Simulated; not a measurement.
Geometry relaxation, with input and output: ZnSe

- system: ZnSe (F-43m, 2 atoms in the cell)
- method: DFT LDA, scalar-relativistic, plane waves, PAW, no spin polarisation

The structure derives from an entry of the Crystallography Open Database. It belongs to a series of runs on one base structure; here: relaxed again at 9 GPa on a finer mesh. Figures and captions count atoms from 1; the log counts them from 0 in places.

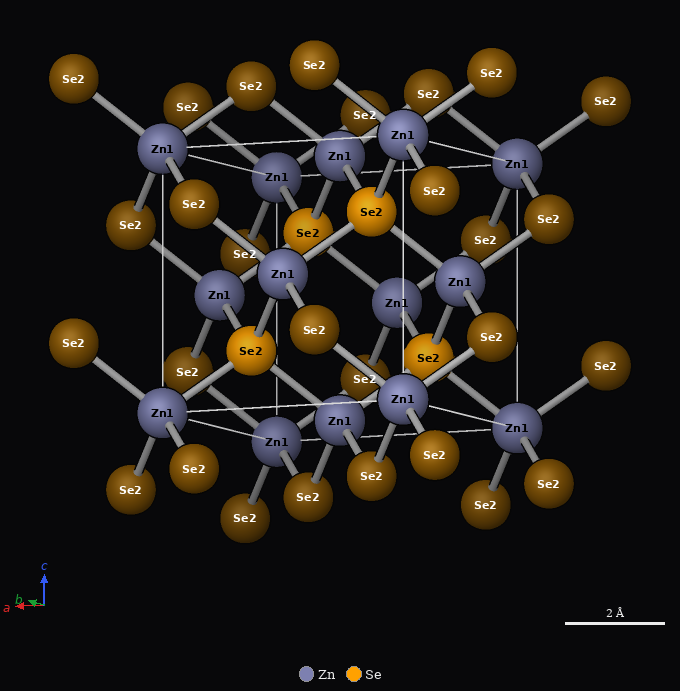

Figure 1. The structure as given in the input (ball-and-stick view of the cell 4 times as large as that of the calculation, set on its symmetry axes, seen at an oblique angle; neighbours outside the cell are drawn fainter; atoms are numbered from 1 in the order of the input). Near neighbours in the crystal (not all of them lie inside the picture): Zn has 4 Se at 2.33 Å; Se has 4 Zn at 2.33 Å.

**Input**
```yaml
crystal:
  lattice:
    - [0.0, 2.6925015405, 2.6925015405]
    - [2.6925015405, 0.0, 2.6925015405]
    - [2.6925015405, 2.6925015405, 0.0]
  atoms:
    - { symbol: Zn, position: [0.0, 0.0, 0.0] }
    - { symbol: Se, position: [0.75, 0.75, 0.75] }
basis:
  ecutwfc: 420
kpoints:
  mp_grid: { grid: [10, 10, 10] }
hamiltonian:
  xc: lda
scf:
  occupations: { method: fixed }
output:
  forces: true
  stress: true
  eigenvalues: true
relax:
  adjacent_minimum: "off"
  f_tol: 0.001
  max_steps: 60
  cell: { stress_tol: 0.02, p_target: 9.0 }
```

Machine: 1 thread of Intel Xeon (Granite Rapids), 32 GiB of memory available, shared host.

Command:
```bash
dft run input.yaml --threads 1 --pin off --max-ram 3072MiB --backend cpu --events-out ev --progress --plain --runs-dir out
```

**What the program printed**
```
Engine: dft, x86_64-unknown-linux-gnu
Pseudopotentials: kind: paw
Pseudopotential: Zn, paw, valence charge 12, recommended cutoff 420 eV (normal), Zn.paw
Pseudopotential: Se, paw, valence charge 16, recommended cutoff 420 eV (normal), Se.paw
Functional definition: SPW92
  exchange = slater_x
  correlation = pw_c
Crystal: 2 atoms, lattice volume = 39.039 Å³
Basis set: ecut = 420 eV, 749 PW (Γ)
Bands: 18, of which v1, the nominal top of the filled ones, is band 14 counted from 1 (13 counted from 0)
Symmetry: 24 space group operations
Space group: F-43m (ITA 216), of the structure as read, at distance tolerance 3.4e-5 Å
k-points: 47 of 1000 (time reversal used)
Non-local potential: Zn, projectors of the file, l = 0: 2, l = 1: 2, l = 2: 3, l = 3: 1
Non-local potential: Se, projectors of the file, l = 0: 2, l = 1: 2, l = 2: 3, l = 3: 1
PAW form: soft (Blöchl's): semilocal exchange-correlation on the pseudo side does not see the compensation charge
PAW frozen core: Zn, regenerated for the run's functional, and the local potential with it (the file was generated under x = pbe(κ = 0.804, μ = 0.2195149727645171), c = pbe(β = 0.06672455060314922))
PAW frozen core: Se, regenerated for the run's functional, and the local potential with it (the file was generated under x = pbe(κ = 0.804, μ = 0.2195149727645171), c = pbe(β = 0.06672455060314922))
PAW one-centre angular grid: Zn, 590 points (default); XC on 64 Gauss nodes
PAW one-centre angular grid: Se, 590 points (default); XC on 64 Gauss nodes
Initial density: superposition of atomic densities (neutral atoms: chi_scale 0, normalization atom), corrected by the library's trained network
Initial wavefunctions: pseudopotential atomic-orbital guess
Functional: x = slater, c = lda
SCF iter   1: F=—  HF=-8630.748080 eV  |F-HF|=—  |Δ(HF+E_count)|=         —  Δρ=5.39e-3  dr2=5.32e-3  ethr=1.77e-3  ⟨swp⟩=4.8  Hψ=3906  notcnv=0  defer=81
preconditioner: auto → none  [insulator: Δε(μ)=1.656 eV  Ē_g=12.690 eV  n_scr=14 (ndim 8)  ℏωp=25.2 eV  f_vac=0.074  ε∞_Penn≈4.9]
SCF iter   2: F=—  HF=-8630.746357 eV  |F-HF|=—  |Δ(HF+E_count)|=   1.72e-3  Δρ=2.02e-3  dr2=8.54e-4  ethr=1.90e-5  ⟨swp⟩=2.0  Hψ=1701  notcnv=0  defer=87
SCF iter   3: F=—  HF=-8630.746207 eV  |F-HF|=—  |Δ(HF+E_count)|=   1.50e-4  Δρ=1.59e-3  dr2=4.16e-4  ethr=3.05e-6  ⟨swp⟩=2.0  Hψ=1325  notcnv=0  defer=89
SCF iter   4: F=—  HF=-8630.746087 eV  |F-HF|=—  |Δ(HF+E_count)|=   1.21e-4  Δρ=2.33e-4  dr2=1.00e-5  ethr=1.49e-6  ⟨swp⟩=2.0  Hψ=1316  notcnv=0  defer=86
SCF iter   5: F=—  HF=-8630.746084 eV  |F-HF|=—  |Δ(HF+E_count)|=   2.93e-6  Δρ=2.18e-5  dr2=1.84e-7  ethr=3.58e-8  ⟨swp⟩=2.0  Hψ=1101  notcnv=0
SCF iter   6: F=-8630.746084 eV  HF=-8630.746084 eV  |F-HF|=5.15e-10  |Δ(HF+E_count)|=   3.72e-8  Δρ=2.65e-6  dr2=1.37e-9  ethr=3.57e-10  ⟨swp⟩=6.5  Hψ=3955  notcnv=0
SCF 1 converged in 6 iterations: F = -8630.746084 eV  dr2 = 1.37e-9
  greatest PAW one-centre occupation: 1.000 electrons in one spin orbital (limit 2), on the Se atom at site 1 (counted from 0), in its partial waves of l = 2
relax step   1: F+E_penalty+E_count = -8630.74608357 eV  Δ(F+E_penalty+E_count) = +0.000e0 eV  max|allowed force component| = 1.573e-16 eV/Å  Δτ_max = 0.0000 Å  P = +8.991 GPa  Ω = 39.039 Å³  (6 SCF iters, dr2 threshold 1.00e-7 eV, accepted)
Initial density: handed on by an earlier stage of this run
Initial wavefunctions: pseudopotential atomic-orbital guess (no wavefunctions were taken with the density)
iter 1 solved again at ethr=3.46e-8 eV; its pass at ethr=3.10e-3 eV (dr2=9.69e-6 eV) is discarded
SCF iter   1: F=—  HF=-8630.746084 eV  |F-HF|=—  |Δ(HF+E_count)|=         —  Δρ=2.56e-6  dr2=1.47e-9  ethr=3.46e-8  ⟨swp⟩=3.3  Hψ=6166  notcnv=0  defer=85
preconditioner: auto → none  [insulator: Δε(μ)=1.682 eV  Ē_g=12.709 eV  n_scr=14 (ndim 8)  ℏωp=25.2 eV  f_vac=0.067  ε∞_Penn≈4.9]
SCF iter   2: F=—  HF=-8630.746084 eV  |F-HF|=—  |Δ(HF+E_count)|=   2.22e-7  Δρ=1.64e-6  dr2=5.58e-10  ethr=5.25e-12  ⟨swp⟩=3.0  Hψ=1951  notcnv=0  defer=67
SCF iter   3: F=—  HF=-8630.746084 eV  |F-HF|=—  |Δ(HF+E_count)|=  9.64e-11  Δρ=7.57e-7  dr2=1.10e-10  ethr=1.99e-12  ⟨swp⟩=2.0  Hψ=1498  notcnv=0  defer=67
SCF iter   4: F=—  HF=-8630.746084 eV  |F-HF|=—  |Δ(HF+E_count)|=  2.55e-11  Δρ=1.36e-7  dr2=4.15e-12  ethr=1.00e-12  ⟨swp⟩=2.0  Hψ=1081  notcnv=0  defer=67
SCF iter   5: F=-8630.746084 eV  HF=-8630.746084 eV  |F-HF|=1.82e-12  |Δ(HF+E_count)|=  5.46e-12  Δρ=3.92e-8  dr2=4.72e-13  ethr=1.00e-12  ⟨swp⟩=7.7  Hψ=4536  notcnv=0
SCF 2 converged in 5 iterations: F = -8630.746084 eV  dr2 = 4.72e-13
relax step   2: F+E_penalty+E_count = -8630.74608357 eV  Δ(F+E_penalty+E_count) = -3.583e-10 eV  max|allowed force component| = 1.503e-16 eV/Å  Δτ_max = 0.0000 Å  P = +8.991 GPa  Ω = 39.039 Å³  stress off target by 9.44e-3 GPa  SCF on the basis re-selected at this cell (its energy is not comparable with the rows above)  (5 SCF iters)
```

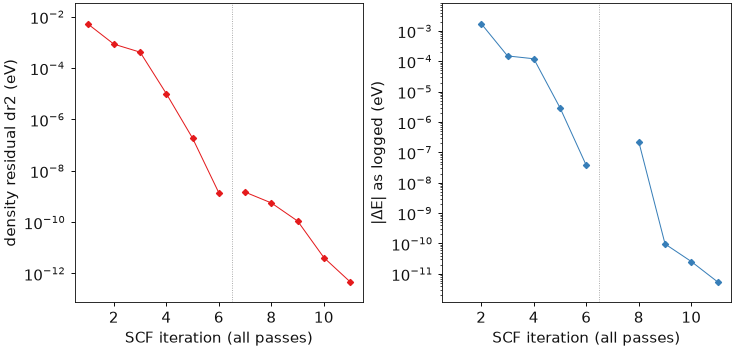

Figure 2. Convergence of the self-consistent field: density residual dr2 and size of the energy change against the SCF iteration. The dotted lines part the SCF passes of the relaxation: geometry steps, rejected trials and re-solves on a re-selected basis. The passes take 6 and 5 iterations.

```
basis re-selected at this cell: Δ(F+E_penalty+E_count) = -3.583e-10 eV, ΔP = +0.000 GPa vs the last step (what re-selecting the basis moved, of the pressure what is left beyond the Pulay correction that the steps carried, after the strain that the cell walked since its last selection, with what the two solves' SCF thresholds leave and, on support functions, any second-order correction that the steps lacked; it is no measure of the basis error at this ecutwfc). This SCF's stress stands 9.44e-3 GPa from its target on what of the cell is left free (relax.cell.stress_tol is 2.00e-2 GPa) and its largest allowed force component is 1.50e-16 eV/Å (relax.f_tol is 1.00e-3 eV/Å): within both
SCF converged after 5 iterations
Free energy (F): -8630.746084 eV
Harris-Foulkes:  -8630.746084 eV  (|F-HF|=1.82e-12)
Internal energy: -8630.746084 eV  (E = F + TS)
E sigma→0 (E₀):  -8630.746084 eV
Fermi energy:    8.745536 eV
--- Per-component energies (eV) ---
  E_band       = -344.267401
  E_kinetic    = 254.998535
  E_local      = -4169.032139  (includes V_loc(G=0)·N_el)
  E_nonlocal   = 26.427916
  E_hartree    = 1939.916925
  E_xc         = -241.582627
  E_vxc        = -155.147879  (∫ρ·V_xc dr)
  E_paw        = -3581.514277  (= ΣΔE_a)
  E_vpaw       = -181.346637  (= ΣTr[D̂ρ^β])
  E_aug_tail   = -0.001059  (compensation charges beyond the density's cutoff)
  E_ewald      = -2863.733862
  E_core_change = 3.774504  (= ΣΔE_core)
  E_smearing   = -0.000000  (= −TS)
  E_closure    = 0.000000  (closes the sum)
  Σ components = -8630.746084   (vs F -8630.746084, Δ=0.00e0)
--- Forces (eV/Å), atoms counted from 1 ---
  atom   1  Zn    -0.00000000    -0.00000000     0.00000000
  atom   2  Se     0.00000000    -0.00000000     0.00000000
  max |Σ_I F_I| component: 1.80e-16 eV/Å
--- Stress (GPa, compression-positive) ---
        8.990563       0.000000      -0.000000
        0.000000       8.990563       0.000000
       -0.000000       0.000000       8.990563
  P = ⅓ Tr σ = 8.9906 GPa (89.906 kbar)
--- Band table (eV; the first three rows and the last of 47) ---
  k-point 0: bands = ["-38.6693", "-38.6693", "-38.6693", "-38.6614", "-38.6614", "-5.6857", "1.4085", "1.4085", "1.4085", "1.9218", "1.9218", "8.7455", "8.7455", "8.7455", "10.4274", "14.3841", "14.3841", "14.3841"]
  k-point 1: bands = ["-38.6693", "-38.6693", "-38.6693", "-38.6614", "-38.6614", "-5.5997", "1.4048", "1.4228", "1.4228", "1.9199", "1.9199", "7.6629", "8.6103", "8.6103", "11.1995", "14.3777", "14.5957", "14.5957"]
  k-point 2: bands = ["-38.6693", "-38.6692", "-38.6692", "-38.6614", "-38.6614", "-5.3609", "1.4125", "1.4579", "1.4579", "1.9186", "1.9186", "6.0161", "8.2936", "8.2936", "11.6989", "14.9985", "15.0016", "15.0016"]
  k-point 46: bands = ["-38.6693", "-38.6689", "-38.6685", "-38.6614", "-38.6611", "-4.2250", "1.5013", "1.7040", "1.8163", "1.9126", "2.3468", "3.1997", "5.3059", "5.3234", "13.5268", "14.3031", "16.5613", "16.9465"]
--- Relaxed structure (1 steps of the walk, 1 accepted, 1 SCFs on fresh bases) ---
  F+E_penalty+E_count = -8630.74608357 eV   max|allowed force component| = 1.503e-16 eV/Å   (the final SCF, on the basis selected at the relaxed cell)
  cell:  # Å, volume = 39.0389 Å³
    - [0.0, 2.6925015405, 2.6925015405]
    - [2.6925015405, 0.0, 2.6925015405]
    - [2.6925015405, 2.6925015405, 0.0]
  atoms:
    - { symbol: Zn, position: [0.0, 0.0, 0.0] }
    - { symbol: Se, position: [0.7499999999999999, 0.7499999999999999, 0.7499999999999999] }
```

**Trajectory as extended XYZ (Å, eV, eV/Å), 2 frames, from step=1 to step=2**
```
2
Lattice="0.0000 2.6925 2.6925 2.6925 0.0000 2.6925 2.6925 2.6925 0.0000" Properties=species:S:1:pos:R:3:forces:R:3 step=1 energy=-8630.74608 pressure_GPa=8.99
Zn    0.0000    0.0000    0.0000    0.0000   0.0000   0.0000
Se    4.0388    4.0388    4.0388    0.0000   0.0000   0.0000
2
Lattice="0.0000 2.6925 2.6925 2.6925 0.0000 2.6925 2.6925 2.6925 0.0000" Properties=species:S:1:pos:R:3:forces:R:3 step=2 energy=-8630.74608 pressure_GPa=8.99
Zn    0.0000    0.0000    0.0000    0.0000   0.0000   0.0000
Se    4.0388    4.0388    4.0388    0.0000   0.0000   0.0000
```

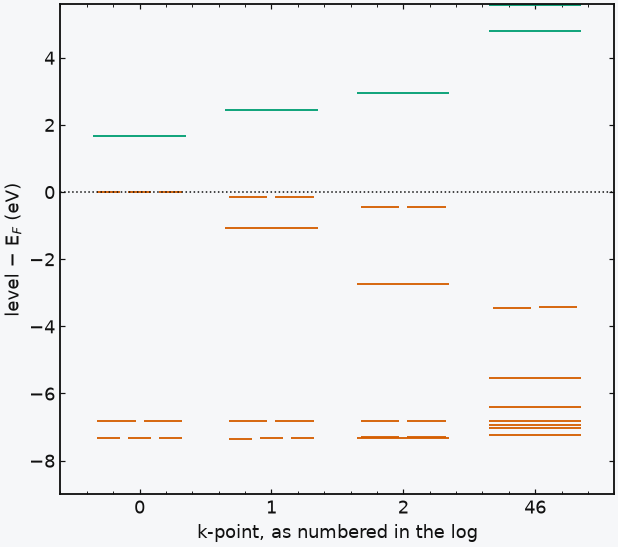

Figure 3. Kohn–Sham levels near the Fermi level (dotted) at the few k-points that the log prints; levels within 0.02 eV of each other stand side by side. Among these points the highest filled and lowest empty levels are 1.68 eV apart, which is the gap on the mesh.

**Key numbers**

| quantity | value |
| --- | --- |
| outcome | converged |
| space group (tolerance 0.01 Å) | F-43m (216) |
| electrons treated | 28 |
| free energy | −8630.7461 eV |
| Fermi energy | 8.746 eV |
| gap on the k-point mesh | 1.68 eV |
| pressure | 8.99 GPa |
| final volume | 39.04 Å³ |
| largest force (length of the vector) at the end | under 0.001 eV/Å |
| final cell | a = 3.808 Å, b = 3.808 Å, c = 3.808 Å, α = 60.00°, β = 60.00°, γ = 60.00° |
| wall time | 3.4 s |
| peak memory | 0.4 GiB |

The cell was relaxed to the target pressure of the input; what is minimised is then the enthalpy E + pV.
